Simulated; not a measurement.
**AlCl$_{3}$: single-point calculation**

The run: single-point calculation of AlCl$_{3}$. Method and program: RKS SPW92 (LDA)/def2-TZVPP.

The geometry comes from this level: PBE0-D4/def2-TZVP.

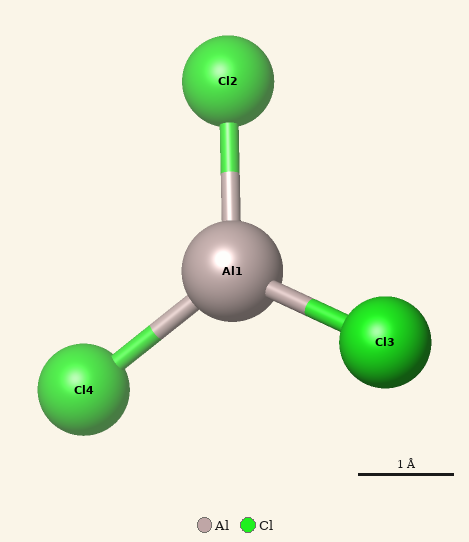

Figure 1. The input geometry (ball-and-stick view, seen at a tilt; atoms are numbered from 1 in the order of the input). Sticks mark near contacts.

### The input
```yaml
crystal:
  periodic: [false, false, false]
  atoms:
    - {symbol: Al, position_ang: [-1.624975, 0.772806, -0.049420]}
    - {symbol: Cl, position_ang: [-1.024864, 0.807756, -2.028895]}
    - {symbol: Cl, position_ang: [-2.408164, -0.960808, 0.763479]}
    - {symbol: Cl, position_ang: [-1.442520, 2.471667, 1.116836]}
basis:
  gaussian: {orbitals: def2-TZVPP}
hamiltonian: {xc: lda}
```

Hardware: 8 threads of Oxide Virtual Turin-like, 27 GiB of memory available, shared host.

Launched with:
```bash
dft run in.yaml --threads 8 --pin off --events-out ev --progress --plain --max-ram 19148MiB
```

### Output
```
Functional definition: SPW92
  name "SPW92"
  cite "Dirac, Proc. Camb. Phil. Soc. 26, 376 (1930) doi:10.1017/S0305004100016108"
  cite "Slater, Phys. Rev. 81, 385 (1951) doi:10.1103/PhysRev.81.385"
  cite "Perdew & Wang, Phys. Rev. B 45, 13244 (1992) doi:10.1103/PhysRevB.45.13244"
  exchange = slater_x
  correlation = pw_c
1151 factors; their error is unknown
mean field evaluation 1: about -44020.8181 eV, gradient 2.5e1 eV
mean field evaluation 2: about -44020.2456 eV, gradient 3.2e1 eV
mean field evaluation 4: about -44022.2364 eV, gradient 2.4e0 eV
mean field evaluation 8: about -44022.2498 eV, gradient 2.2e-2 eV
mean field -44022.22487804 eV, -1617.7869249321 hartree, gradient 8.7e-5 eV, S^2 0.000000; 0 other end points of the search recorded, 0 dependent functions left out
reference -44022.22491273 eV, -1617.7869262072 hartree; 32, 32 occupied and 136, 136 virtual orbitals, 1151 factors
Total energy: -44022.22491273 eV, -1617.7869262072 hartree
```

### Key numbers

| quantity | value |
| --- | --- |
| outcome | converged |
| total energy | −44022.2249 eV |
| SCF solution under orbital rotations | stable |
| wall time | 0.7 s (CPU time 2.4 s) |
| peak memory | 0.6 GiB |
